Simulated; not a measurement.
# LiTaO₃: the dielectric function

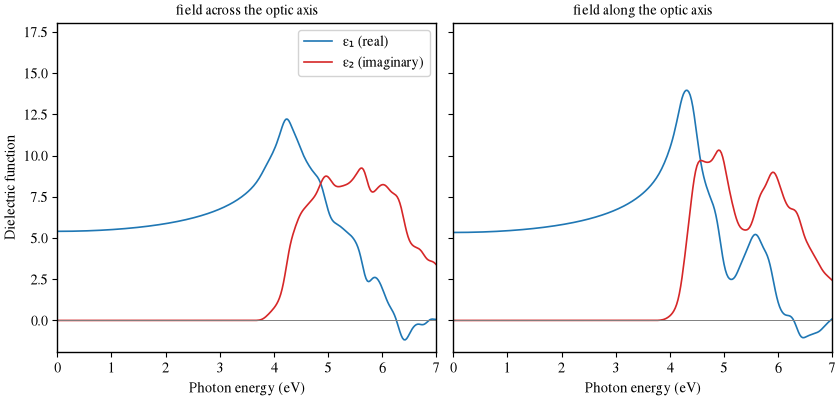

LiTaO₃ in the trigonal space group R3c, a = 5.140 Å and c = 13.773 Å. The program computed the response with PBEsol, from independent transitions between the bands, on a mesh of 6 × 6 × 6 k-points with the bands interpolated in between, with Gaussian lines of 0.17 eV full width.

The curve of ε₁ starts from ε∞ = 5.40 with the field across the optic axis, which gives a refractive index of 2.32 for light well below the gap. ε₂ is largest at 5.6 eV (9.24) and almost as large at 5.0 eV. ε₁ dips below zero between 6.3 and 6.9 eV. With the field along the optic axis, ε₁ starts from 5.34 (an index of 2.31). ε₂ is largest at 4.9 eV, where it reaches 10.3, with a further clear peak at 5.9 eV. ε₁ dips below zero between 6.3 and 7.0 eV. The smallest vertical gap is 3.82 eV; what little ε₂ shows below it comes from the line width.

The attraction between electron and hole is left out; it would move strength to lower energies. Local fields are left out too. The gap of PBEsol is as a rule too small: direct transitions that show just above it here may need more energy in the real crystal. Spin–orbit coupling, sizeable for Ta, isn't included.

Cost of the run (SCF, optical response and bands, PBEsol, LiTaO3, 10 atoms, k-mesh 5×5×5, cutoff 420 eV, dense mesh 6×6×6): 65 s of wall time on 8 threads of Arm Neoverse N1, shared host.
